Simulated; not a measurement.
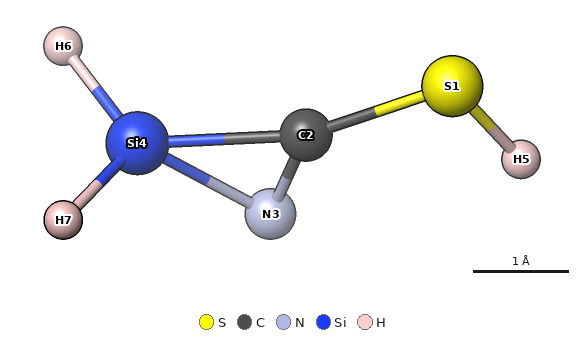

The starting structure (ball-and-stick view, seen at a tilt; atoms are numbered from 1 in the order of the input).

**Run report: CH$_{3}$NSSi, molecular dynamics**

- system: CH$_{3}$NSSi
- method: RKS BLYP/6-31G*

The geometry comes from this level: PBE0-D4/def2-TZVP. Figures and captions count atoms from 1; the log counts them from 0 in places.

Input
```yaml
crystal:
  periodic: [false, false, false]
  atoms:
    - {symbol: S, position_ang: [-0.877611, 1.109712, -1.706179]}
    - {symbol: C, position_ang: [-0.265174, 0.215623, -0.374351]}
    - {symbol: N, position_ang: [-0.810526, -0.559311, 0.489540]}
    - {symbol: Si, position_ang: [0.942681, -0.412544, 0.771104]}
    - {symbol: H, position_ang: [-2.163940, 0.728052, -1.555777]}
    - {symbol: H, position_ang: [1.416776, 0.397885, 1.910364]}
    - {symbol: H, position_ang: [1.818994, -1.547417, 0.419501]}
basis:
  gaussian: {orbitals: "6-31G*"}
hamiltonian: {xc: {name: BLYP}}
md: {timestep: 1 fs, n_steps: 20, ensemble: nvt_nose_hoover, temperature: 500, initial_velocities: maxwell_boltzmann, seed: 496}
```

Run as:
```bash
dft run in.yaml --threads 2 --pin off --events-out ev --progress --plain --max-ram 4352MiB
```

Output
```
Functional definition: BLYP
  name "BLYP"
  cite "Becke, Phys. Rev. A 38, 3098 (1988) doi:10.1103/PhysRevA.38.3098"
  cite "Lee, Yang & Parr, Phys. Rev. B 37, 785 (1988) doi:10.1103/PhysRevB.37.785"
  parameter beta = 0.0042
  parameter a = 0.04918
  parameter b = 0.132
  parameter c = 0.2533
  parameter d = 0.349
  exchange = b88_x(beta = beta)
  correlation = lyp_c(a = a, b = b, c = c, d = d)
887 factors; their error is unknown
mean field evaluation 1: about -21273.8004 eV, gradient 7.0e1 eV
mean field evaluation 2: about -21155.0137 eV, gradient 1.7e2 eV
mean field evaluation 4: about -21281.8282 eV, gradient 3.8e1 eV
mean field evaluation 8: about -21285.2157 eV, gradient 1.8e-1 eV
mean field evaluation 16: about -21285.1499 eV, gradient 2.0e-4 eV
mean field -21285.14991604 eV, -782.2148318218 hartree, gradient 3.4e-5 eV, S^2 0.000000; 0 other end points of the search recorded, 0 dependent functions left out
the calculation of the forces begins
reference -21285.15024568 eV, -782.2148439355 hartree; 23, 23 occupied and 51, 51 virtual orbitals, 887 factors
md step     0: t =     0.00 fs  T =   500.0 K  F+E_penalty+E_count = -21285.14991604 eV  E_kin = 0.323150 eV  conserved = -21284.82676605 eV  (29 SCF iters)
these checks for a lower state are left out or cut short: starts, cluster_reference, orbital_swaps, neighbouring_geometries, increment
887 factors; their error is unknown
mean field -21285.10959148 eV, -782.2133499213 hartree, gradient 7.2e-6 eV, S^2 0.000000; 0 other end points of the search recorded, 0 dependent functions left out
[... from here on the field's lines of each further geometry are left out, up to the last ...]
md step     1: t =     1.00 fs  T =   438.7 K  F+E_penalty+E_count = -21285.10959148 eV  E_kin = 0.283535 eV  conserved = -21284.82605728 eV  (33 SCF iters)
md step     2: t =     2.00 fs  T =   346.9 K  F+E_penalty+E_count = -21285.04791680 eV  E_kin = 0.224177 eV  conserved = -21284.82374758 eV  (33 SCF iters)
md step     3: t =     3.00 fs  T =   276.0 K  F+E_penalty+E_count = -21285.00027554 eV  E_kin = 0.178401 eV  conserved = -21284.82189972 eV  (33 SCF iters)
md step     4: t =     4.00 fs  T =   265.4 K  F+E_penalty+E_count = -21284.99394772 eV  E_kin = 0.171499 eV  conserved = -21284.82250493 eV  (33 SCF iters)
md step     5: t =     5.00 fs  T =   303.3 K  F+E_penalty+E_count = -21285.02053093 eV  E_kin = 0.196039 eV  conserved = -21284.82459745 eV  (33 SCF iters)
md step     6: t =     6.00 fs  T =   344.8 K  F+E_penalty+E_count = -21285.04865897 eV  E_kin = 0.222865 eV  conserved = -21284.82597202 eV  (32 SCF iters)
md step     7: t =     7.00 fs  T =   355.4 K  F+E_penalty+E_count = -21285.05542620 eV  E_kin = 0.229719 eV  conserved = -21284.82597867 eV  (32 SCF iters)
md step     8: t =     8.00 fs  T =   330.0 K  F+E_penalty+E_count = -21285.03811205 eV  E_kin = 0.213270 eV  conserved = -21284.82521675 eV  (32 SCF iters)
md step     9: t =     9.00 fs  T =   283.5 K  F+E_penalty+E_count = -21285.00699094 eV  E_kin = 0.183203 eV  conserved = -21284.82426981 eV  (31 SCF iters)
md step    10: t =    10.00 fs  T =   237.7 K  F+E_penalty+E_count = -21284.97644043 eV  E_kin = 0.153627 eV  conserved = -21284.82340003 eV  (32 SCF iters)
md step    11: t =    11.00 fs  T =   213.3 K  F+E_penalty+E_count = -21284.96000603 eV  E_kin = 0.137850 eV  conserved = -21284.82284950 eV  (32 SCF iters)
md step    12: t =    12.00 fs  T =   222.6 K  F+E_penalty+E_count = -21284.96601393 eV  E_kin = 0.143851 eV  conserved = -21284.82297546 eV  (32 SCF iters)
md step    13: t =    13.00 fs  T =   261.8 K  F+E_penalty+E_count = -21284.99217259 eV  E_kin = 0.169189 eV  conserved = -21284.82394615 eV  (33 SCF iters)
md step    14: t =    14.00 fs  T =   308.5 K  F+E_penalty+E_count = -21285.02359148 eV  E_kin = 0.199394 eV  conserved = -21284.82535381 eV  (33 SCF iters)
md step    15: t =    15.00 fs  T =   332.3 K  F+E_penalty+E_count = -21285.03961659 eV  E_kin = 0.214786 eV  conserved = -21284.82622086 eV  (33 SCF iters)
md step    16: t =    16.00 fs  T =   317.2 K  F+E_penalty+E_count = -21285.02894463 eV  E_kin = 0.205034 eV  conserved = -21284.82555323 eV  (33 SCF iters)
md step    17: t =    17.00 fs  T =   281.6 K  F+E_penalty+E_count = -21285.00362562 eV  E_kin = 0.181985 eV  conserved = -21284.82353026 eV  (30 SCF iters)
md step    18: t =    18.00 fs  T =   269.9 K  F+E_penalty+E_count = -21284.99445945 eV  E_kin = 0.174409 eV  conserved = -21284.82218308 eV  (33 SCF iters)
md step    19: t =    19.00 fs  T =   309.8 K  F+E_penalty+E_count = -21285.02105554 eV  E_kin = 0.200202 eV  conserved = -21284.82326021 eV  (33 SCF iters)
the calculation of the forces begins
reference -21285.06792804 eV, -782.2118188183 hartree; 23, 23 occupied and 51, 51 virtual orbitals, 887 factors
887 factors; their error is unknown
mean field evaluation 192: about -21285.1348 eV, gradient 1.2e-1 eV
mean field -21285.06759578 eV, -782.2118066079 hartree, gradient 2.5e-5 eV, S^2 0.000000; 1 other end points of the search recorded, 0 dependent functions left out
the calculation of the forces begins
reference -21285.06792804 eV, -782.2118188183 hartree; 23, 23 occupied and 51, 51 virtual orbitals, 887 factors
md step    20: t =    20.00 fs  T =   378.6 K  F+E_penalty+E_count = -21285.06759578 eV  E_kin = 0.244684 eV  conserved = -21284.82565972 eV  (31 SCF iters)
```

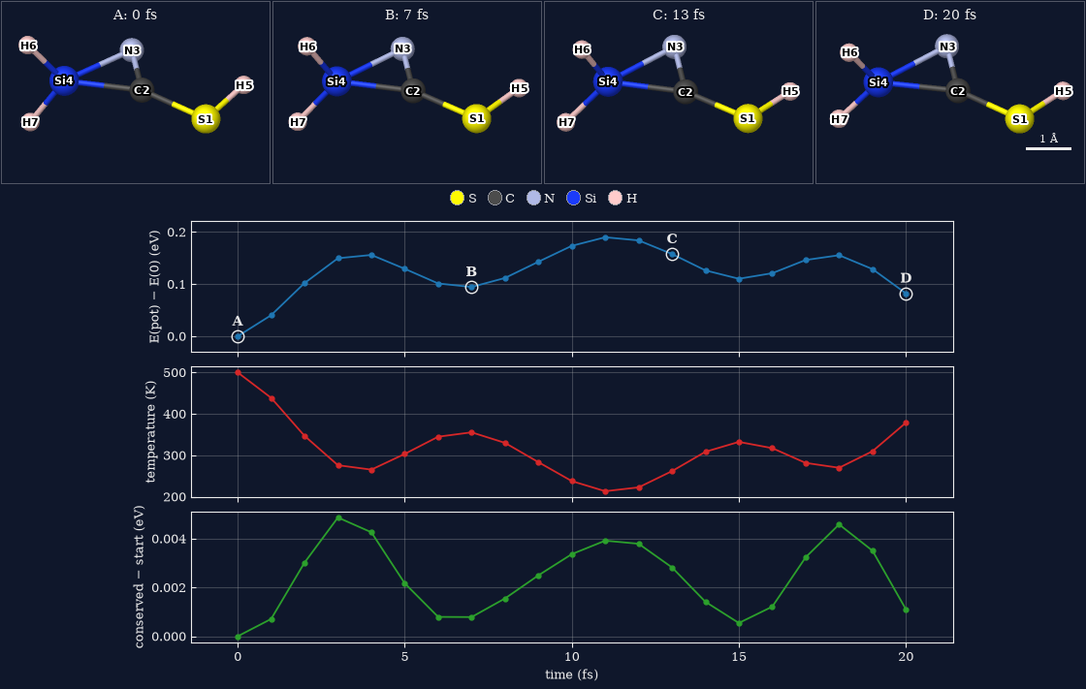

Frames of the molecular dynamics (ball-and-stick, seen at a tilt) above the curves, on which the letters mark them. The trajectory kept here has 21 frames over 20 fs. The temperature starts at 500 K, ranges from 213 to 500 K and averages 285 K over the second half. The potential energy ends 0.082 eV above its first value. The conserved quantity stays within 0.0049 eV. After an unweighted best fit of the last frame on the first, the root-mean-square displacement is 0.14 Å.

```
Total energy: -21285.06792804 eV, -782.2118188183 hartree
Atom 0 at    -0.853405     1.141412    -1.697128 Å, force    -0.802219    -0.375040    -0.438041 eV/Å
Atom 1 at    -0.318797     0.102069    -0.404990 Å, force     0.176951     0.037058     0.589693 eV/Å
Atom 2 at    -0.882879    -0.592120     0.548719 Å, force     0.495816     0.047827    -0.356207 eV/Å
Atom 3 at     0.970087    -0.396485     0.753486 Å, force    -0.808052     1.295571     0.476840 eV/Å
Atom 4 at    -2.181203     0.704191    -1.736101 Å, force     0.459434     0.301413     0.039738 eV/Å
Atom 5 at     1.445855     0.677657     1.694914 Å, force    -0.114490    -0.332669    -0.033940 eV/Å
Atom 6 at     1.918052    -1.450025     0.561019 Å, force     0.592560    -0.974159    -0.278082 eV/Å
Dipole moment:     0.182110     0.035806    -0.107947 e Å
```

Trajectory as extended XYZ (Å, eV, eV/Å), 21 frames, from step=0 to step=20
```
7
Properties=species:S:1:pos:R:3:forces:R:3 step=0 time_fs=0.0 energy=-21285.14992 temperature=500.0
S    -0.8776    1.1097   -1.7062    0.1094   0.6294  -0.7917
C    -0.2652    0.2156   -0.3744    0.5315   0.4296  -0.4171
N    -0.8105   -0.5593    0.4895   -1.4084  -0.8153   0.6837
Si    0.9427   -0.4125    0.7711    1.0904  -0.0737   0.3903
H    -2.1639    0.7281   -1.5558   -0.5239  -0.1129   0.0060
H     1.4168    0.3979    1.9104    0.0721   0.1084   0.1694
H     1.8190   -1.5474    0.4195    0.1288  -0.1655  -0.0406
7
Properties=species:S:1:pos:R:3:forces:R:3 step=1 time_fs=1.0 energy=-21285.10959 temperature=438.7
S    -0.8753    1.1103   -1.7034   -0.1179   0.5260  -0.7508
C    -0.2655    0.2078   -0.3726    0.5298   0.7640  -0.8782
N    -0.8068   -0.5573    0.4917   -1.7411  -1.1005   0.9243
Si    0.9397   -0.4131    0.7666    0.9416   0.6279   0.8440
H    -2.1735    0.7229   -1.5717   -0.2641  -0.0417  -0.0014
H     1.4028    0.4310    1.8947    0.0595   0.0096   0.0888
H     1.8059   -1.5115    0.4369    0.5921  -0.7854  -0.2267
7
Properties=species:S:1:pos:R:3:forces:R:3 step=2 time_fs=2.0 energy=-21285.04792 temperature=346.9
S    -0.8730    1.1110   -1.7009   -0.3873   0.4087  -0.7131
C    -0.2654    0.2006   -0.3716    0.4733   1.0146  -1.2518
N    -0.8043   -0.5560    0.4945   -1.9833  -1.3030   1.0884
Si    0.9370   -0.4135    0.7625    0.8029   1.2566   1.2596
H    -2.1855    0.7173   -1.5876    0.0409   0.0433  -0.0051
H     1.3894    0.4641    1.8799    0.0464  -0.1036  -0.0024
H     1.7986   -1.4830    0.4522    1.0071  -1.3167  -0.3755
7
Properties=species:S:1:pos:R:3:forces:R:3 step=3 time_fs=3.0 energy=-21285.00028 temperature=276.0
S    -0.8709    1.1118   -1.6986   -0.6291   0.3024  -0.6907
C    -0.2650    0.1942   -0.3716    0.3562   1.1512  -1.4931
N    -0.8032   -0.5557    0.4981   -2.1116  -1.3972   1.1451
Si    0.9345   -0.4135    0.7587    0.8166   1.5982   1.5529
H    -2.1972    0.7122   -1.6036    0.3177   0.1201   0.0012
H     1.3765    0.4963    1.8651    0.0415  -0.2146  -0.0825
H     1.8008   -1.4672    0.4638    1.2087  -1.5600  -0.4330
7
Properties=species:S:1:pos:R:3:forces:R:3 step=4 time_fs=4.0 energy=-21284.99395 temperature=265.4
S    -0.8689    1.1128   -1.6965   -0.7969   0.2248  -0.6888
C    -0.2642    0.1888   -0.3728    0.1809   1.1584  -1.5743
N    -0.8035   -0.5563    0.5025   -2.1144  -1.3720   1.0783
Si    0.9324   -0.4129    0.7555    1.0689   1.5310   1.6799
H    -2.2058    0.7082   -1.6195    0.5168   0.1736   0.0186
H     1.3640    0.5264    1.8494    0.0507  -0.3081  -0.1355
H     1.8146   -1.4663    0.4714    1.0941  -1.4077  -0.3783
7
Properties=species:S:1:pos:R:3:forces:R:3 step=5 time_fs=5.0 energy=-21285.02053 temperature=303.3
S    -0.8672    1.1138   -1.6946   -0.8675   0.1860  -0.7078
C    -0.2633    0.1842   -0.3753   -0.0402   1.0391  -1.4897
N    -0.8052   -0.5578    0.5076   -1.9944  -1.2336   0.8912
Si    0.9306   -0.4118    0.7529    1.5014   1.1224   1.6574
H    -2.2094    0.7059   -1.6353    0.6129   0.1959   0.0446
H     1.3519    0.5536    1.8325    0.0761  -0.3726  -0.1521
H     1.8389   -1.4789    0.4753    0.7116  -0.9372  -0.2436
7
Properties=species:S:1:pos:R:3:forces:R:3 step=6 time_fs=6.0 energy=-21285.04866 temperature=344.8
S    -0.8658    1.1148   -1.6929   -0.8336   0.1901  -0.7450
C    -0.2625    0.1806   -0.3789   -0.2855   0.8128  -1.2556
N    -0.8084   -0.5602    0.5133   -1.7676  -1.0044   0.6054
Si    0.9294   -0.4102    0.7508    1.9566   0.5606   1.5357
H    -2.2072    0.7054   -1.6506    0.5969   0.1841   0.0752
H     1.3406    0.5772    1.8141    0.1171  -0.4009  -0.1295
H     1.8700   -1.5005    0.4768    0.2161  -0.3423  -0.0863
7
Properties=species:S:1:pos:R:3:forces:R:3 step=7 time_fs=7.0 energy=-21285.05543 temperature=355.4
S    -0.8645    1.1160   -1.6914   -0.6972   0.2366  -0.7954
C    -0.2618    0.1775   -0.3836   -0.5297   0.5108  -0.9047
N    -0.8127   -0.5633    0.5194   -1.4603  -0.7163   0.2551
Si    0.9288   -0.4085    0.7493    2.2943   0.0147   1.3599
H    -2.1993    0.7067   -1.6653    0.4701   0.1388   0.1060
H     1.3304    0.5970    1.7945    0.1705  -0.3905  -0.0705
H     1.9032   -1.5253    0.4776   -0.2477   0.2060   0.0497
7
Properties=species:S:1:pos:R:3:forces:R:3 step=8 time_fs=8.0 energy=-21285.03811 temperature=330.0
S    -0.8635    1.1172   -1.6902   -0.4712   0.3201  -0.8525
C    -0.2616    0.1749   -0.3890   -0.7489   0.1687  -0.4785
N    -0.8181   -0.5669    0.5257   -1.1030  -0.4035  -0.1219
Si    0.9290   -0.4068    0.7482    2.4520  -0.4291   1.1567
H    -2.1869    0.7093   -1.6789    0.2451   0.0640   0.1326
H     1.3218    0.6130    1.7742    0.2311  -0.3444   0.0171
H     1.9341   -1.5482    0.4788   -0.6051   0.6241   0.1463
7
Properties=species:S:1:pos:R:3:forces:R:3 step=9 time_fs=9.0 energy=-21285.00699 temperature=283.5
S    -0.8627    1.1184   -1.6892   -0.1862   0.4278  -0.9086
C    -0.2620    0.1724   -0.3948   -0.9258  -0.1796  -0.0190
N    -0.8242   -0.5708    0.5320   -0.7256  -0.0956  -0.4911
Si    0.9300   -0.4053    0.7475    2.4315  -0.7469   0.9433
H    -2.1721    0.7126   -1.6912   -0.0465  -0.0300   0.1514
H     1.3154    0.6258    1.7541    0.2922  -0.2711   0.1214
H     1.9591   -1.5651    0.4814   -0.8396   0.8954   0.2027
7
Properties=species:S:1:pos:R:3:forces:R:3 step=10 time_fs=10.0 energy=-21284.97644 temperature=237.7
S    -0.8619    1.1199   -1.6885    0.1025   0.5373  -0.9564
C    -0.2632    0.1697   -0.4006   -1.0510  -0.5057   0.4357
N    -0.8309   -0.5747    0.5379   -0.3537   0.1851  -0.8265
Si    0.9319   -0.4040    0.7472    2.2639  -0.9384   0.7362
H    -2.1578    0.7155   -1.7021   -0.3482  -0.1248   0.1605
H     1.3119    0.6359    1.7351    0.3463  -0.1848   0.2264
H     1.9761   -1.5734    0.4860   -0.9598   1.0313   0.2242
7
Properties=species:S:1:pos:R:3:forces:R:3 step=11 time_fs=11.0 energy=-21284.96001 temperature=213.3
S    -0.8610    1.1214   -1.6881    0.3195   0.6184  -0.9903
C    -0.2651    0.1667   -0.4060   -1.1228  -0.7879   0.8543
N    -0.8377   -0.5785    0.5432   -0.0069   0.4243  -1.1106
Si    0.9346   -0.4030    0.7471    1.9832  -1.0005   0.5555
H    -2.1468    0.7173   -1.7115   -0.5822  -0.1951   0.1606
H     1.3116    0.6443    1.7183    0.3852  -0.1034   0.3148
H     1.9839   -1.5719    0.4927   -0.9760   1.0441   0.2157
7
Properties=species:S:1:pos:R:3:forces:R:3 step=12 time_fs=12.0 energy=-21284.96601 temperature=222.6
S    -0.8601    1.1232   -1.6880    0.3947   0.6421  -1.0070
C    -0.2680    0.1630   -0.4108   -1.1445  -1.0105   1.2126
N    -0.8446   -0.5821    0.5477    0.3005   0.6138  -1.3333
Si    0.9379   -0.4023    0.7472    1.6131  -0.9197   0.4224
H    -2.1414    0.7172   -1.7194   -0.6759  -0.2168   0.1550
H     1.3150    0.6517    1.7045    0.4019  -0.0448   0.3711
H     1.9824   -1.5603    0.5014   -0.8898   0.9360   0.1792
7
Properties=species:S:1:pos:R:3:forces:R:3 step=13 time_fs=13.0 energy=-21284.99217 temperature=261.8
S    -0.8591    1.1251   -1.6882    0.2997   0.5930  -1.0047
C    -0.2718    0.1585   -0.4146   -1.1214  -1.1629   1.4922
N    -0.8513   -0.5851    0.5514    0.5582   0.7499  -1.4888
Si    0.9418   -0.4020    0.7474    1.1629  -0.6758   0.3540
H    -2.1424    0.7150   -1.7257   -0.5985  -0.1792   0.1475
H     1.3223    0.6587    1.6942    0.3918  -0.0225   0.3853
H     1.9724   -1.5398    0.5119   -0.6926   0.6976   0.1145
7
Properties=species:S:1:pos:R:3:forces:R:3 step=14 time_fs=14.0 energy=-21285.02359 temperature=308.5
S    -0.8579    1.1273   -1.6887    0.0662   0.4768  -0.9812
C    -0.2766    0.1531   -0.4172   -1.0584  -1.2379   1.6800
N    -0.8576   -0.5877    0.5540    0.7587   0.8304  -1.5736
Si    0.9461   -0.4019    0.7478    0.6326  -0.2551   0.3572
H    -2.1492    0.7111   -1.7307   -0.3793  -0.0914   0.1399
H     1.3333    0.6655    1.6876    0.3538  -0.0402   0.3565
H     1.9557   -1.5127    0.5235   -0.3737   0.3174   0.0212
7
Properties=species:S:1:pos:R:3:forces:R:3 step=15 time_fs=15.0 energy=-21285.03962 temperature=332.3
S    -0.8568    1.1296   -1.6895   -0.2333   0.3160  -0.9347
C    -0.2821    0.1467   -0.4184   -0.9578  -1.2311   1.7667
N    -0.8634   -0.5897    0.5555    0.8959   0.8535  -1.5839
Si    0.9506   -0.4019    0.7483    0.0331   0.3262   0.4236
H    -2.1596    0.7064   -1.7343   -0.0899   0.0231   0.1316
H     1.3478    0.6719    1.6844    0.2914  -0.0917   0.2931
H     1.9354   -1.4824    0.5353    0.0606  -0.1961  -0.0965
7
Properties=species:S:1:pos:R:3:forces:R:3 step=16 time_fs=16.0 energy=-21285.02894 temperature=317.2
S    -0.8557    1.1319   -1.6905   -0.5219   0.1380  -0.8647
C    -0.2885    0.1392   -0.4182   -0.8193  -1.1398   1.7462
N    -0.8685   -0.5912    0.5560    0.9642   0.8172  -1.5147
Si    0.9552   -0.4018    0.7489   -0.5812   0.9886   0.5262
H    -2.1709    0.7018   -1.7367    0.1928   0.1376   0.1210
H     1.3650    0.6774    1.6840    0.2115  -0.1625   0.2095
H     1.9158   -1.4540    0.5462    0.5539  -0.7792  -0.2234
7
Properties=species:S:1:pos:R:3:forces:R:3 step=17 time_fs=17.0 energy=-21285.00363 temperature=281.6
S    -0.8547    1.1344   -1.6919   -0.7446  -0.0341  -0.7741
C    -0.2954    0.1309   -0.4167   -0.6396  -0.9633   1.6152
N    -0.8730   -0.5920    0.5554    0.9589   0.7191  -1.3603
Si    0.9595   -0.4014    0.7497   -1.0861   1.5689   0.6205
H    -2.1803    0.6986   -1.7379    0.4124   0.2319   0.1065
H     1.3843    0.6813    1.6857    0.1228  -0.2354   0.1223
H     1.9014   -1.4331    0.5550    0.9761  -1.2871  -0.3302
7
Properties=species:S:1:pos:R:3:forces:R:3 step=18 time_fs=18.0 energy=-21284.99446 temperature=269.9
S    -0.8540    1.1368   -1.6934   -0.8718  -0.1836  -0.6682
C    -0.3030    0.1218   -0.4138   -0.4145  -0.7032   1.3740
N    -0.8769   -0.5924    0.5539    0.8772   0.5569  -1.1154
Si    0.9635   -0.4004    0.7508   -1.3220   1.8637   0.6575
H    -2.1858    0.6976   -1.7380    0.5374   0.2937   0.0877
H     1.4047    0.6830    1.6885    0.0342  -0.2949   0.0462
H     1.8963   -1.4245    0.5606    1.1596  -1.5327  -0.3819
7
Properties=species:S:1:pos:R:3:forces:R:3 step=19 time_fs=19.0 energy=-21285.02106 temperature=309.8
S    -0.8536    1.1391   -1.6952   -0.8918  -0.2996  -0.5538
C    -0.3108    0.1121   -0.4098   -0.1415  -0.3656   1.0277
N    -0.8801   -0.5924    0.5516    0.7202   0.3313  -0.7786
Si    0.9670   -0.3987    0.7520   -1.2047   1.7538   0.6079
H    -2.1862    0.6994   -1.7374    0.5541   0.3175   0.0650
H     1.4255    0.6819    1.6917   -0.0469  -0.3295  -0.0080
H     1.9023   -1.4305    0.5625    1.0107  -1.4079  -0.3602
7
Properties=species:S:1:pos:R:3:forces:R:3 step=20 time_fs=20.0 energy=-21285.06760 temperature=378.6
S    -0.8534    1.1414   -1.6971   -0.8022  -0.3750  -0.4380
C    -0.3188    0.1021   -0.4050    0.1770   0.0371   0.5897
N    -0.8829   -0.5921    0.5487    0.4958   0.0478  -0.3562
Si    0.9701   -0.3965    0.7535   -0.8081   1.2956   0.4768
H    -2.1812    0.7042   -1.7361    0.4594   0.3014   0.0397
H     1.4459    0.6777    1.6949   -0.1145  -0.3327  -0.0339
H     1.9181   -1.4500    0.5610    0.5926  -0.9742  -0.2781
```

Summary

| quantity | value |
| --- | --- |
| outcome | finished |
| mean temperature over the second half | 285 K |
| trajectory | 20 steps, 20 fs |
| ensemble | nvt_nose_hoover |
| temperature in the input | 500 K |
| time step | 1 fs |
| potential energy (last step) | −21285.0679 eV |
| SCF solution under orbital rotations (last step) | stable |
| largest force (length of the vector) (last step) | 1.600 eV/Å |
| dipole moment (last step) | 1.03 D |
| hardware | 2 threads of Arm Neoverse V1, 23 GiB of memory available, shared host |
| wall time | 26 s (CPU time 49 s) |
| peak memory | 0.36 GiB |

So short a trajectory is not equilibrated. The temperature stays far from the 500 K of the thermostat over the second half: the run isn't equilibrated.
